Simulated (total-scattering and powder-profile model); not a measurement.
# Lines and peaks in the powder pattern of Fe₄CoB₂P

Fe₄CoB₂P (space group I4/mcm, No. 140), a = 5.352 Å and c = 10.464 Å (computed by DFT). The scan is simulated, not measured: kinematic lines for neutrons of 1.594 Å (nuclear scattering alone), an instrument's peak width, crystallites of 25 nm and a microstrain of 0.05 %, a background and counting noise; each point is the mean of two steps.

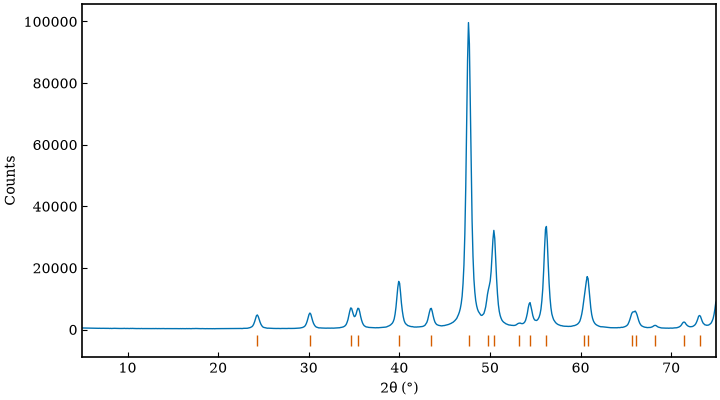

The ticks mark the lines that reach 0.4 % of the strongest. Of the 16 that reach 3 % of the strongest, 13 form maxima of their own and three merge with neighbours. The highest peak, at 47.64°, is (213) with d = 1.974 Å.
